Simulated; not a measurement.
# AlN: a line through a two-coordinate scan

One line of a two-coordinate grid on AlN (P6_3mc, No. 186; 4 atoms in the cell): amplitude of mode 5 (237 cm⁻¹) is varied, at amplitude of mode 4 (237 cm⁻¹) = −0.029 Å.

Program: an electronic-structure code. Level of theory: DFT PBE, scalar-relativistic, plane waves, PAW. These are calculated values, not measurements.

## 1. Starting point

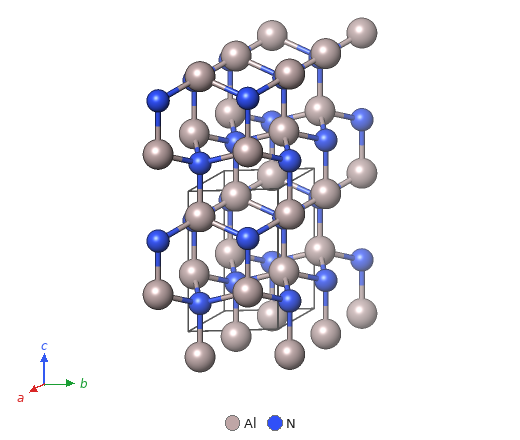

The starting structure, seen slightly off an axis (aluminium light grey, nitrogen blue). 3×2×2 cells are drawn. Atoms on the faces are drawn again on the opposite ones.

As a file:

```xyz
4
Lattice="3.1299 0.0000 0.0000 -1.5649 2.7106 0.0000 0.0000 0.0000 5.0170" Properties=species:S:1:pos:R:3 pbc="T T T"
Al    0.0000    1.8070    0.0087
Al    1.5649    0.9035    2.5172
N     0.0000    1.8070    1.9229
N     1.5649    0.9035    4.4313
```

It is the result of an earlier relaxation at this level (volume 10.64 Å³/atom; gap on the mesh: 4.04 eV).

## 2. Plan of the line

The energy is mapped over two normal modes frozen in (zone-centre modes of the cell shown).

- amplitude of mode 4 (237 cm⁻¹), largest displacement: 7 values from −0.088 to 0.088 Å
- amplitude of mode 5 (237 cm⁻¹), largest displacement: 7 values from −0.088 to 0.088 Å

Nothing else is relaxed (the cell and all other modes fixed). Energies count from the relaxed high-symmetry cell. Points are written as (first, second).

The modes come from a phonon run on the reference cell, made beforehand.

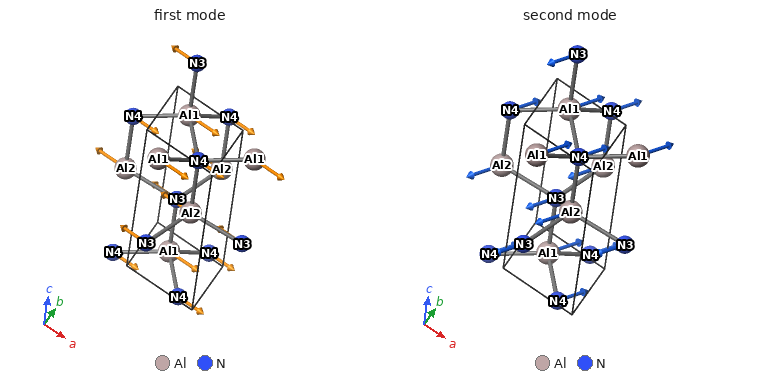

The reference structure; its two panels give the patterns of the first and the second mode as arrows.

Displacement patterns for an amplitude of 1 (Å):

| atom | x1 | y1 | z1 | x2 | y2 | z2 |
| --- | --- | --- | --- | --- | --- | --- |
| Al1 | 1.000 | 0.000 | 0.000 | 0.000 | 1.000 | 0.000 |
| Al2 | -1.000 | 0.000 | 0.000 | 0.000 | -1.000 | 0.000 |
| N3 | -0.884 | 0.000 | 0.000 | 0.000 | -0.884 | 0.000 |
| N4 | 0.884 | 0.000 | 0.000 | 0.000 | 0.884 | 0.000 |

## 3. Grid point (−0.029 Å, −0.088 Å)

File input.yaml:

```yaml
crystal:
  lattice:
    - [3.1298889821, 0.0, 0.0]
    - [-1.564944491, 2.7105633695, 0.0]
    - [0.0, 0.0, 5.0169562974]
  atoms:
    - { symbol: Al, position: [0.3077391911, 0.6342010911, 0.0017290859] }
    - { symbol: Al, position: [0.6922608089, 0.3657989089, 0.5017290859] }
    - { symbol: "N", position: [0.3559701544, 0.695380949, 0.3832709141] }
    - { symbol: "N", position: [0.6440298456, 0.304619051, 0.8832709141] }
basis:
  ecutwfc: 520.0
kpoints:
  mp_grid: { grid: [9, 9, 6] }
hamiltonian:
  xc: pbe
  pseudopotentials: { kind: paw, paw: { folder: soft_1 } }
scf:
  occupations: { method: gaussian, width: 0.05 }
output:
  forces: true
  stress: true
  eigenvalues: true
```

Started as:

```console
dft run input.yaml --threads 1 --pin off --max-ram 2048MiB --backend cpu --events-out ev --progress --plain --runs-dir out
```

Standard output (excerpt; [...] marks lines left out):

```text
Warning: RAYON_NUM_THREADS=1 ignored (pool sized by the plan → 1); use --threads N
[...]
Pseudopotentials: kind: paw
Pseudopotential: Al, paw, valence charge 3, recommended cutoff 420 eV (normal), <dir>
Pseudopotential: N, paw, valence charge 5, recommended cutoff 420 eV (normal), <dir>
Functional definition: PBE
[...]
Crystal: 4 atoms, lattice volume = 42.563 Å³
Basis set: ecut = 520 eV, 1117 PW (Γ), exchange–correlation on 48×48×80 points (8 copies of the dense FFT grid, shifted against one another)
Bands: 12, of which v1, the nominal top of the filled ones, is band 8 counted from 1 (7 counted from 0)
Symmetry: 2 space group operations
Space group: P21 (ITA 4), of the structure as read, at distance tolerance 3.5e-5 Å
k-points: 164 of 486 (time reversal used)
[...]
SCF iter   1: F=—  HF=-1851.261000 eV  |F-HF|=—  |Δ(HF+E_count)|=         —  Δρ=1.36e-1  dr2=9.64e0  ethr=3.10e-3  ⟨swp⟩=5.2  Hψ=11925  notcnv=0
[...]
SCF iter   6: F=-1848.457361 eV  HF=-1848.457361 eV  |F-HF|=3.84e-8  |Δ(HF+E_count)|=   5.11e-7  Δρ=1.16e-5  dr2=4.71e-8  ethr=6.25e-10  ⟨swp⟩=5.1  Hψ=10389  notcnv=0
[...]
SCF converged after 6 iterations
Free energy (F): -1848.457361 eV
[...]
E sigma→0 (E₀):  -1848.457361 eV
Fermi energy:    8.967903 eV
[...]
--- Forces (eV/Å), atoms counted from 1 ---
  atom   1  Al     0.18520151     0.45676188     0.05120148
  atom   2  Al    -0.18520151    -0.45676188     0.05120148
  atom   3  N     -0.06528832    -0.23918271    -0.05116021
  atom   4  N      0.06528832     0.23918271    -0.05116021
[...]
--- Stress (GPa, compression-positive) ---
       -0.390052      -0.359693       0.000000
       -0.359716      -0.319576      -0.000000
        0.000000      -0.000000       0.076999
  P = ⅓ Tr σ = -0.2109 GPa (-2.109 kbar)
--- Band table (eV; the first three rows and the last of 164) ---
  k-point 0: bands = ["-8.1050", "-6.0234", "1.0579", "6.0700", "6.1480", "6.6069", "6.8637", "6.9973", "10.9385", "13.4499", "17.2765", "17.6847"]
[...]
```

Run time: 13 s. Hardware: 1 thread of Intel Xeon Platinum 8259CL at 2.50GHz (Skylake/Cascade Lake), shared host; peak memory 0.45 GiB.

Energy on the map's scale: 66 meV.

## 4. Variant: ecutwfc 250 eV, lower_state_search off

Edit input.yaml of step 3 so:

```diff
@@ -11,3 +11,3 @@
 basis:
-  ecutwfc: 520.0
+  ecutwfc: "250 eV"
 kpoints:
@@ -19,5 +19,6 @@
   occupations: { method: gaussian, width: 0.05 }
+  lower_state_search: "off"
 output:
   forces: true
+  eigenvalues: true
   stress: true
-  eigenvalues: true
```

Started as:

```console
dft run input.yaml --threads 1 --pin off --max-ram 2048MiB --backend cpu --events-out ev --progress --plain --runs-dir out
```

Standard output (excerpt; [...] marks lines left out):

```text
Warning: basis.ecutwfc = 250 eV is below the records' recommended 420 eV, and the density's cutoff is lower with it unless basis.ecutrho_ratio is high enough to keep the records' density cutoff: compare with a run at a higher cutoff
Warning: RAYON_NUM_THREADS=1 ignored (pool sized by the plan → 1); use --threads N
[...]
[... 4 set-up lines as earlier in the session ...]
[...]
Crystal: 4 atoms, lattice volume = 42.563 Å³
Basis set: ecut = 250 eV, 379 PW (Γ), exchange–correlation on 36×36×54 points (8 copies of the dense FFT grid, shifted against one another)
Bands: 12, of which v1, the nominal top of the filled ones, is band 8 counted from 1 (7 counted from 0)
[... 2 set-up lines as earlier in the session ...]
k-points: 164 of 486 (time reversal used)
[...]
SCF iter   1: F=—  HF=-1849.153162 eV  |F-HF|=—  |Δ(HF+E_count)|=         —  Δρ=1.24e-1  dr2=8.21e0  ethr=3.10e-3  ⟨swp⟩=4.8  Hψ=11375  notcnv=0
[...]
SCF iter   6: F=-1846.736399 eV  HF=-1846.736399 eV  |F-HF|=1.39e-8  |Δ(HF+E_count)|=   7.33e-7  Δρ=8.67e-6  dr2=2.30e-8  ethr=6.25e-10  ⟨swp⟩=5.1  Hψ=10146  notcnv=0
[...]
SCF converged after 6 iterations
Free energy (F): -1846.736399 eV
[...]
E sigma→0 (E₀):  -1846.736399 eV
Fermi energy:    8.927477 eV
[...]
--- Forces (eV/Å), atoms counted from 1 ---
  atom   1  Al     0.19085472     0.46916612     0.06713320
  atom   2  Al    -0.19085472    -0.46916612     0.06713320
  atom   3  N     -0.04052041    -0.16570030    -0.06719379
  atom   4  N      0.04052041     0.16570030    -0.06719379
[...]
--- Stress (GPa, compression-positive) ---
        3.133807      -0.244377       0.000000
       -0.244401       2.634809      -0.000000
        0.000000      -0.000000       1.933911
  P = ⅓ Tr σ = 2.5675 GPa (25.675 kbar)
--- Band table (eV; the first three rows and the last of 164) ---
  k-point 0: bands = ["-8.2010", "-6.1518", "1.0471", "6.1336", "6.2310", "6.6680", "6.9428", "7.0234", "10.8316", "13.4100", "17.2691", "17.7578"]
[...]
```

Wall time 6 s (1 thread of Intel Xeon Platinum 8259CL at 2.50GHz (Skylake/Cascade Lake), shared host); peak memory 0.35 GiB.

| run | ending | energy change | pressure (GPa) | gap (eV) | force (eV/Å) | cycles | time |
| --- | --- | --- | --- | --- | --- | --- | --- |
| step 3 | converged | 0 | -0.2 | 3.94 | 0.50 | 6 | 13 s |
| variant | converged | +430.2 meV/atom | 2.6 | 3.81 | 0.51 | 6 | 6 s |

Changing the cutoff and search for lower states moves the energy by +430.2 meV/atom, and the pressure goes from -0.2 to 2.6 GPa and the gap on the mesh goes from 3.94 to 3.81 eV. The log warns that the cutoff is under what these potentials recommend, so the shift holds truncation error. Cost: 6 s against 13 s.

## 5. The run at (−0.029 Å, −0.059 Å)

File input.yaml:

```yaml
crystal:
  lattice:
    - [3.1298889821, 0.0, 0.0]
    - [-1.564944491, 2.7105633695, 0.0]
    - [0.0, 0.0, 5.0169562974]
  atoms:
    - { symbol: Al, position: [0.3131439716, 0.645010652, 0.0017290859] }
    - { symbol: Al, position: [0.6868560284, 0.354989348, 0.5017290859] }
    - { symbol: "N", position: [0.351189879, 0.6858203982, 0.3832709141] }
    - { symbol: "N", position: [0.648810121, 0.3141796018, 0.8832709141] }
basis:
  ecutwfc: 520.0
kpoints:
  mp_grid: { grid: [9, 9, 6] }
hamiltonian:
  xc: pbe
  pseudopotentials: { kind: paw, paw: { folder: soft_1 } }
scf:
  occupations: { method: gaussian, width: 0.05 }
output:
  forces: true
  stress: true
  eigenvalues: true
```

Started as:

```console
dft run input.yaml --threads 1 --pin off --max-ram 2048MiB --backend cpu --events-out ev --progress --plain --runs-dir out
```

Standard output (excerpt; [...] marks lines left out):

```text
Warning: RAYON_NUM_THREADS=1 ignored (pool sized by the plan → 1); use --threads N
[...]
[... 4 set-up lines as earlier in the session ...]
[...]
Crystal: 4 atoms, lattice volume = 42.563 Å³
Basis set: ecut = 520 eV, 1117 PW (Γ), exchange–correlation on 48×48×80 points (8 copies of the dense FFT grid, shifted against one another)
Bands: 12, of which v1, the nominal top of the filled ones, is band 8 counted from 1 (7 counted from 0)
[... 2 set-up lines as earlier in the session ...]
k-points: 164 of 486 (time reversal used)
[...]
SCF iter   1: F=—  HF=-1851.301271 eV  |F-HF|=—  |Δ(HF+E_count)|=         —  Δρ=1.36e-1  dr2=9.65e0  ethr=3.10e-3  ⟨swp⟩=5.2  Hψ=11904  notcnv=0
[...]
SCF iter   6: F=-1848.490184 eV  HF=-1848.490184 eV  |F-HF|=3.38e-8  |Δ(HF+E_count)|=   5.03e-7  Δρ=1.07e-5  dr2=4.10e-8  ethr=6.25e-10  ⟨swp⟩=5.1  Hψ=10430  notcnv=0
[...]
SCF converged after 6 iterations
Free energy (F): -1848.490184 eV
[...]
E sigma→0 (E₀):  -1848.490184 eV
Fermi energy:    8.963969 eV
[...]
--- Forces (eV/Å), atoms counted from 1 ---
  atom   1  Al     0.17787226     0.31394308     0.02543055
  atom   2  Al    -0.17787226    -0.31394308     0.02543055
  atom   3  N     -0.06846276    -0.15528058    -0.02539432
  atom   4  N      0.06846276     0.15528058    -0.02539432
[...]
--- Stress (GPa, compression-positive) ---
       -0.297728      -0.275110       0.000000
       -0.275134      -0.079064      -0.000000
        0.000000      -0.000000       0.058583
  P = ⅓ Tr σ = -0.1061 GPa (-1.061 kbar)
--- Band table (eV; the first three rows and the last of 164) ---
  k-point 0: bands = ["-8.1089", "-6.0295", "1.0518", "6.0772", "6.1292", "6.6421", "6.8312", "6.9695", "10.9585", "13.4523", "17.3379", "17.7464"]
[...]
```

Wall time 15 s (1 thread of Intel Xeon Platinum 8259CL at 2.50GHz (Skylake/Cascade Lake), shared host); peak memory 0.45 GiB.

That is 34 meV from the zero.

## 6. Point (−0.029 Å, −0.029 Å)

File input.yaml:

```yaml
crystal:
  lattice:
    - [3.1298889821, 0.0, 0.0]
    - [-1.564944491, 2.7105633695, 0.0]
    - [0.0, 0.0, 5.0169562974]
  atoms:
    - { symbol: Al, position: [0.3185671984, 0.6558571057, 0.0017290859] }
    - { symbol: Al, position: [0.6814328016, 0.3441428943, 0.5017290859] }
    - { symbol: "N", position: [0.3463932887, 0.6762272175, 0.3832709141] }
    - { symbol: "N", position: [0.6536067113, 0.3237727825, 0.8832709141] }
basis:
  ecutwfc: 520.0
kpoints:
  mp_grid: { grid: [9, 9, 6] }
hamiltonian:
  xc: pbe
  pseudopotentials: { kind: paw, paw: { folder: soft_1 } }
scf:
  occupations: { method: gaussian, width: 0.05 }
output:
  forces: true
  stress: true
  eigenvalues: true
```

Started as:

```console
dft run input.yaml --threads 1 --pin off --max-ram 2048MiB --backend cpu --events-out ev --progress --plain --runs-dir out
```

Standard output (excerpt; [...] marks lines left out):

```text
[...]
SCF converged after 6 iterations
Free energy (F): -1848.510202 eV
[...]
E sigma→0 (E₀):  -1848.510202 eV
Fermi energy:    8.961582 eV
[...]
--- Forces (eV/Å), atoms counted from 1 ---
  atom   1  Al     0.17032225     0.16261048     0.00948316
  atom   2  Al    -0.17032225    -0.16261048     0.00948316
  atom   3  N     -0.07165531    -0.07492329    -0.00944996
  atom   4  N      0.07165531     0.07492329    -0.00944996
[...]
--- Stress (GPa, compression-positive) ---
       -0.198912      -0.192466       0.000000
       -0.192489       0.026128      -0.000000
        0.000000      -0.000000       0.045379
  P = ⅓ Tr σ = -0.0425 GPa (-0.425 kbar)
--- Band table (eV; the first three rows and the last of 164) ---
  k-point 0: bands = ["-8.1112", "-6.0331", "1.0482", "6.0849", "6.1151", "6.6753", "6.7991", "6.9523", "10.9708", "13.4546", "17.3765", "17.8167"]
[...]
```

It took 14 s on 1 thread of Intel Xeon Platinum 8259CL at 2.50GHz (Skylake/Cascade Lake), shared host; peak memory 0.45 GiB.

That is 14 meV from the zero.

(Part 1 of 2 ends here.)
